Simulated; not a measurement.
# CH₅ (doublet): correlated methods under varied settings at distance H1–H2 along a hydrogen transfer = 1.133 Å

Aim: run CH₅ (doublet) at one geometry under a spread of methods and options, and see what each costs and gives.

Computed with an electronic-structure code, Gaussian basis. Level: the settings change from run to run.

10 further runs of the same task are left out: 1 for a mislabelled method, 7 that didn't finish, 2 set aside as unsound or not needed.

**1. What is computed**

The geometry derives from fragments relaxed apart (PBE0/def2-TZVP) and kept rigid, so it is no stationary point. A hydrogen atom is moved between rigid fragments.

6 atoms, charge 0, spin multiplicity 2.

Atoms are counted from 1 here; the program's logs count them from 0.

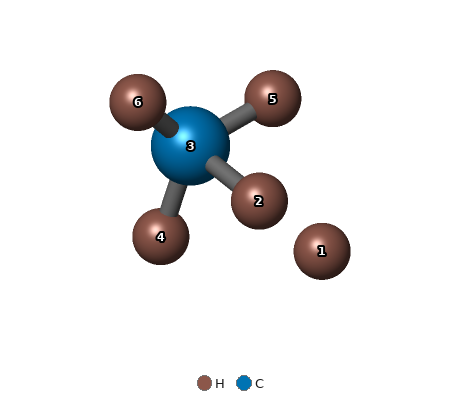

The structure; hydrogen brown, carbon blue; atoms are numbered from 1 in the order of the file.

As a file:

```
atom     x (Å)     y (Å)     z (Å)
  H1  -2.16383   0.00000   0.00000
  H2  -1.03083   0.00000   0.00000
  C3   0.21418   0.00000   0.00000
  H4   0.21418  -1.08002   0.00000
  H5   0.21418   0.54001   0.93533
  H6   0.21418   0.54001  -0.93533
```

**2. NEVPT4(SD)(3,2)/STO-3G**

Input file in.yaml:

```yaml
crystal:
  periodic: [false, false, false]
  atoms:
    - {symbol: H, position_ang: [-2.163825, 0.000000, 0.000000]}
    - {symbol: H, position_ang: [-1.030825, 0.000000, 0.000000]}
    - {symbol: C, position_ang: [0.214175, 0.000000, 0.000000]}
    - {symbol: H, position_ang: [0.214175, -1.080023, 0.000000]}
    - {symbol: H, position_ang: [0.214175, 0.540011, 0.935327]}
    - {symbol: H, position_ang: [0.214175, 0.540012, -0.935327]}
basis:
  gaussian: {orbitals: STO-3G}
magnetization: {spin_polarized: false, initial_magnetization: 1}
correlation: {method: fic_nevpt4_sd, electrons: outside_noble_gas, active_space: {window: {electrons: 3, orbitals: 2}, states: [{multiplicity: 2, weights: [1, 0.5]}], root: 1}}
```

On the command line:

```console
$ dft run in.yaml --threads 1 --pin off --events-out ev --progress --plain --max-ram 2393MiB
```

What it wrote:

```text
Functional definition: HF
  name "HF"
  cite "Fock, Z. Phys. 61, 126 (1930) doi:10.1007/BF01340294"
  parent pbe
  exchange = exact_x
  correlation = 0
142 factors; integrals over basis functions are off by at most 2.7e-8 eV
mean field evaluation 1: about -1090.7362 eV, gradient 7.1e0 eV
mean field evaluation 2: about -1090.7879 eV, gradient 7.1e0 eV
mean field evaluation 4: about -1091.3126 eV, gradient 1.6e0 eV
mean field evaluation 8: about -1091.4144 eV, gradient 1.6e-3 eV
mean field -1091.41437508 eV, -40.1087384968 hartree, gradient 5.2e-6 eV, S^2 0.750000; 0 other end points of the search recorded, 0 dependent functions left out
reference -1091.41437508 eV, -40.1087384968 hartree; 6, 5 occupied and 4, 5 virtual orbitals, 142 factors
state -1091.27084870 eV, -40.1034639996 hartree
state -1082.17998096 eV, -39.7693807722 hartree
state -1091.27084870 eV, -40.1034639996 hartree; corrected -1094.04889674 eV, -40.2055553821 hartree
state -1082.17998096 eV, -39.7693807722 hartree; corrected -1086.50765692 eV, -39.9284199305 hartree
Total energy: -1086.50765692 eV, -39.9284199305 hartree
```

Run time: 0.28 s. Hardware: 1 thread of Arm Neoverse V2, shared host.

From the report: 2 determinants; active occupations (of the averaged states) 1.67, 1.33.

**3. CCSDT/6-31G**

Input file in.yaml:

```yaml
crystal:
  periodic: [false, false, false]
  atoms:
    - {symbol: H, position_ang: [-2.163825, 0.000000, 0.000000]}
    - {symbol: H, position_ang: [-1.030825, 0.000000, 0.000000]}
    - {symbol: C, position_ang: [0.214175, 0.000000, 0.000000]}
    - {symbol: H, position_ang: [0.214175, -1.080023, 0.000000]}
    - {symbol: H, position_ang: [0.214175, 0.540011, 0.935327]}
    - {symbol: H, position_ang: [0.214175, 0.540012, -0.935327]}
basis:
  gaussian: {orbitals: 6-31G}
magnetization: {spin_polarized: true, initial_magnetization: 1}
hamiltonian: {xc: {name: PBE}, pseudopotentials: {relativity: none}}
correlation: {method: ccsdt, electrons: outside_noble_gas, diis_vectors: 1}
accuracy: high
scf: {lower_state_search: light}
output: {forces: true}
```

The command is unchanged.

What it wrote:

```text
Functional definition: PBE
  name "PBE"
  cite "Perdew, Burke & Ernzerhof, Phys. Rev. Lett. 77, 3865 (1996) doi:10.1103/PhysRevLett.77.3865"
  parent pbe
  parameter kappa = 0.804
  parameter beta = 0.06672455060314922
  exchange = pbe_x(kappa = kappa, mu = beta*pi^2/3)
  correlation = pbe_c(beta = beta)
464 factors; integrals over basis functions are off by at most 4.3e-9 eV
mean field evaluation 1: about -1108.3082 eV, gradient 3.1e1 eV
mean field evaluation 2: about -1108.2925 eV, gradient 3.1e1 eV
mean field evaluation 4: about -1112.8936 eV, gradient 3.9e0 eV
mean field evaluation 8: about -1113.0181 eV, gradient 3.7e-2 eV
mean field evaluation 16: about -1113.0181 eV, gradient 1.1e-6 eV
mean field -1113.01806431 eV, -40.9026594327 hartree, gradient 5.0e-8 eV, S^2 0.755483; 0 other end points of the search recorded, 0 dependent functions left out
1 core orbitals not correlated: weight in the atoms' cores, before any rotation towards them, 1.000 or more for the frozen orbitals, at most 0.000 for the correlated occupied ones
reference -1105.05237277 eV, -40.6099256678 hartree; 5, 4 occupied and 13, 14 virtual orbitals, 464 factors
second order -2.95763471 eV of doubles, -0.14343895 eV of singles
cycle   1  -3.43626848 eV  change   -3.4e-1 eV  update   5.3e-2
cycle   2  -3.66243158 eV  change   -2.3e-1 eV  update   2.2e-2
cycle   3  -3.69673065 eV  change   -3.4e-2 eV  update   9.1e-3
cycle   4  -3.71547047 eV  change   -1.9e-2 eV  update   3.9e-3
cycle   5  -3.71584272 eV  change   -3.7e-4 eV  update   1.7e-3
cycle   6  -3.71693353 eV  change   -1.1e-3 eV  update   6.9e-4
cycle   7  -3.71642559 eV  change    5.1e-4 eV  update   3.2e-4
cycle   8  -3.71653884 eV  change   -1.1e-4 eV  update   1.5e-4
cycle   9  -3.71645035 eV  change    8.8e-5 eV  update   8.3e-5
cycle  10  -3.71648874 eV  change   -3.8e-5 eV  update   4.2e-5
cycle  11  -3.71647419 eV  change    1.5e-5 eV  update   2.0e-5
cycle  12  -3.71648123 eV  change   -7.0e-6 eV  update   1.0e-5
cycle  13  -3.71647831 eV  change    2.9e-6 eV  update   5.6e-6
cycle  14  -3.71647898 eV  change   -6.7e-7 eV  update   3.3e-6
cycle  15  -3.71647827 eV  change    7.1e-7 eV  update   2.0e-6
cycle  16  -3.71647843 eV  change   -1.6e-7 eV  update   1.2e-6
cycle  17  -3.71647831 eV  change    1.2e-7 eV  update   7.0e-7
cycle  18  -3.71647839 eV  change   -7.5e-8 eV  update   4.2e-7
cycle  19  -3.71647840 eV  change   -8.2e-9 eV  update   2.6e-7
cycle  20  -3.71647843 eV  change   -3.1e-8 eV  update   1.7e-7
cycle  21  -3.71647848 eV  change   -5.0e-8 eV  update   1.0e-7
cycle  22  -3.71647847 eV  change    4.4e-9 eV  update   6.2e-8
cycle  23  -3.71647847 eV  change    4.6e-9 eV  update   4.0e-8
cycle  24  -3.71647846 eV  change    9.7e-9 eV  update   2.6e-8
cycle  25  -3.71647846 eV  change   -5.2e-9 eV  update   1.9e-8
cycle  26  -3.71647847 eV  change   -9.7e-9 eV  update   1.8e-8
cycle  27  -3.71647848 eV  change   -1.6e-9 eV  update   1.0e-8
cycle  28  -3.71647848 eV  change  -8.5e-10 eV  update   5.7e-9
cycle  29  -3.71647848 eV  change  -7.2e-10 eV  update   2.1e-9
cycle  30  -3.71647848 eV  change  -2.0e-10 eV  update  7.3e-10
the calculation of the forces begins
Total energy: -1108.76885124 eV, -40.7465037327 hartree
Atom 0 at    -2.163825     0.000000     0.000000 Å, force    -0.108380     0.000000     0.000000 eV/Å
Atom 1 at    -1.030825     0.000000     0.000000 Å, force    -0.467798    -0.000000    -0.000000 eV/Å
Atom 2 at     0.214175     0.000000     0.000000 Å, force    -3.432602    -0.000009     0.000000 eV/Å
Atom 3 at     0.214175    -1.080023     0.000000 Å, force     1.336260    -0.518938     0.000000 eV/Å
Atom 4 at     0.214175     0.540011     0.935327 Å, force     1.336260     0.259474     0.449425 eV/Å
Atom 5 at     0.214175     0.540012    -0.935327 Å, force     1.336260     0.259474    -0.449425 eV/Å
Dipole moment:     0.051830     0.000000     0.000000 e Å
```

It took 7 s on 1 thread of Arm Neoverse V2, shared host.

From the report: ⟨S²⟩ of the determinant 0.755 (pure doublet: 0.75); correlation -3.7165 eV; T1 0.015; largest double amplitude 0.09. The orbitals are Kohn-Sham ones, so correlation energy and T1 don't compare with those on Hartree-Fock orbitals.

**4. CCSD(T) on UHF/STO-3G**

in.yaml: that of step 3 with these lines changed.

```diff
@@ -10,8 +10,5 @@
 basis:
-  gaussian: {orbitals: 6-31G}
+  gaussian: {orbitals: STO-3G}
 magnetization: {spin_polarized: true, initial_magnetization: 1}
-hamiltonian: {xc: {name: PBE}, pseudopotentials: {relativity: none}}
-correlation: {method: ccsdt, electrons: outside_noble_gas, diis_vectors: 1}
-accuracy: high
-scf: {lower_state_search: light}
-output: {forces: true}
+correlation: {method: ccsd_t, electrons: outside_noble_gas}
+scf: {omitted_lower_state_checks: [cluster_reference]}
```

Same command.

What it wrote:

```text
Functional definition: HF
  name "HF"
  cite "Fock, Z. Phys. 61, 126 (1930) doi:10.1007/BF01340294"
  parent pbe
  exchange = exact_x
  correlation = 0
these checks for a lower state are left out or cut short: cluster_reference
130 factors; integrals over basis functions are off by at most 2.7e-5 eV
mean field evaluation 1: about -1090.7099 eV, gradient 7.8e0 eV
mean field evaluation 2: about -1090.7614 eV, gradient 7.8e0 eV
mean field evaluation 4: about -1091.6637 eV, gradient 1.7e0 eV
mean field evaluation 8: about -1091.7171 eV, gradient 3.7e-4 eV
mean field -1091.71712686 eV, -40.1198644195 hartree, gradient 2.0e-6 eV, S^2 0.802946; 0 other end points of the search recorded, 0 dependent functions left out
1 core orbitals not correlated: weight in the atoms' cores, before any rotation towards them, 1.000 or more for the frozen orbitals, at most 0.000 for the correlated occupied ones
reference -1091.71712686 eV, -40.1198644195 hartree; 5, 4 occupied and 4, 5 virtual orbitals, 130 factors
second order -1.64303411 eV of doubles, -0.00000000 eV of singles
cycle   1  -2.09462384 eV  change   -4.5e-1 eV  update   5.4e-2
cycle   2  -2.39618459 eV  change   -3.0e-1 eV  update   2.8e-2
cycle   3  -2.42877111 eV  change   -3.3e-2 eV  update   8.9e-3
cycle   4  -2.43316514 eV  change   -4.4e-3 eV  update   2.5e-3
cycle   5  -2.43249732 eV  change    6.7e-4 eV  update   1.0e-3
cycle   6  -2.43373250 eV  change   -1.2e-3 eV  update   3.1e-4
cycle   7  -2.43352462 eV  change    2.1e-4 eV  update   8.5e-5
cycle   8  -2.43356653 eV  change   -4.2e-5 eV  update   1.9e-5
cycle   9  -2.43357285 eV  change   -6.3e-6 eV  update   5.1e-6
perturbative correction -0.00850898 eV, -0.0003126994 hartree
Total energy: -1094.15920869 eV, -40.2096092715 hartree
Checks for a lower state left out: cluster_reference
```

It took 0.18 s on 1 thread of Arm Neoverse V2, shared host.

From the report: ⟨S²⟩ of the determinant 0.803 (pure doublet: 0.75); correlation -2.4421 eV; T1 0.013; largest double amplitude 0.10.

**5. NEVPT4(SD)(3,8)/6-31G**

in.yaml: that of step 4 with these lines changed.

```diff
@@ -10,5 +10,4 @@
 basis:
-  gaussian: {orbitals: STO-3G}
-magnetization: {spin_polarized: true, initial_magnetization: 1}
-correlation: {method: ccsd_t, electrons: outside_noble_gas}
-scf: {omitted_lower_state_checks: [cluster_reference]}
+  gaussian: {orbitals: 6-31G, point_charges: [{charge: 0.50, position_ang: [3.117, 0.614, -0.751]}]}
+magnetization: {spin_polarized: false, initial_magnetization: 1}
+correlation: {method: fic_nevpt4_sd, electrons: outside_noble_gas, active_space: {window: {electrons: 3, orbitals: 8}, states: [{multiplicity: 2, weights: [0.5, 1]}], root: 0}}
```

Same command.

What it wrote:

```text
Functional definition: HF
  name "HF"
  cite "Fock, Z. Phys. 61, 126 (1930) doi:10.1007/BF01340294"
  parent pbe
  exchange = exact_x
  correlation = 0
439 factors; integrals over basis functions are off by at most 1.2e-7 eV
mean field evaluation 1: about -1104.2920 eV, gradient 1.5e1 eV
mean field evaluation 2: about -1104.2889 eV, gradient 1.5e1 eV
mean field evaluation 4: about -1105.0812 eV, gradient 2.4e0 eV
mean field evaluation 8: about -1105.1684 eV, gradient 1.8e-5 eV
mean field -1105.16801089 eV, -40.6141752903 hartree, gradient 9.0e-6 eV, S^2 0.750000; 0 other end points of the search recorded, 0 dependent functions left out
reference -1105.16801089 eV, -40.6141752903 hartree; 6, 5 occupied and 13, 14 virtual orbitals, 439 factors
state -1106.07734473 eV, -40.6475926925 hartree
state -1099.91632932 eV, -40.4211795524 hartree
state -1106.07734473 eV, -40.6475926925 hartree; corrected -1108.82454443 eV, -40.7485504194 hartree
state -1099.91632932 eV, -40.4211795524 hartree; corrected -1102.73579262 eV, -40.5247929178 hartree
Total energy: -1108.82454443 eV, -40.7485504194 hartree
```

It took 2.5 s on 1 thread of Arm Neoverse V2, shared host; peak memory 0.25 GiB.

From the report: 224 determinants; active occupations (of the averaged states) 1.47, 1.33, 0.19, 0.01, 0.00, 0.00, 0.00, 0.00.

(Part 1 of 2 ends here.)
